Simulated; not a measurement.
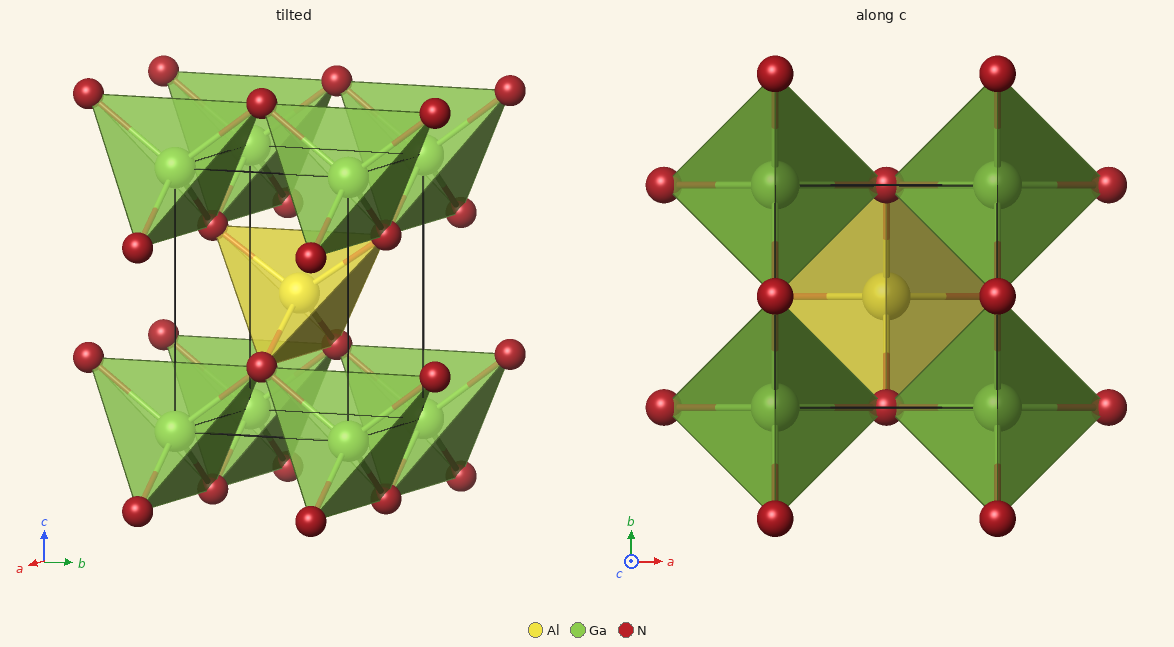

An orthographic polyhedral view of the structure, slightly off an axis and along the c axis. One conventional unit cell is framed, with atoms on its boundary repeated. A few atoms beyond the faces are included.

AlGaN2, space group P-4m2 (No. 115), a = 3.17 Å, b = 3.17 Å, c = 4.46 Å, α = 90.00°, β = 90.00°, γ = 90.00°.

Run with DFT r2SCAN, scalar-relativistic, plane waves, PAW and these settings: a 500 eV plane-wave basis, k-grid 8×8×6, Gaussian smearing of 0.02 eV, no spin polarisation.

### What does the calculation say: metal or gapped?

An insulator at this level, with a gap of 3.15 eV on the k-mesh (the true edges may lie between mesh points, so the gap can be somewhat smaller).

The initial geometry was a structure listed in the Materials Project. Earlier steps of the study, as a rule a relaxation of our own, may have changed the cell and positions, so they can lie some per cent off the listed ones. It went into a calculation with the program.

Time and hardware: the run behind this (4 atoms in its input, 2 SCF iterations) needed 4.8 s of wall time on one thread of Intel Xeon 6975P-C (Granite Rapids), with a peak memory of 0.46 GiB. The host was shared with other jobs. The program was a development build.
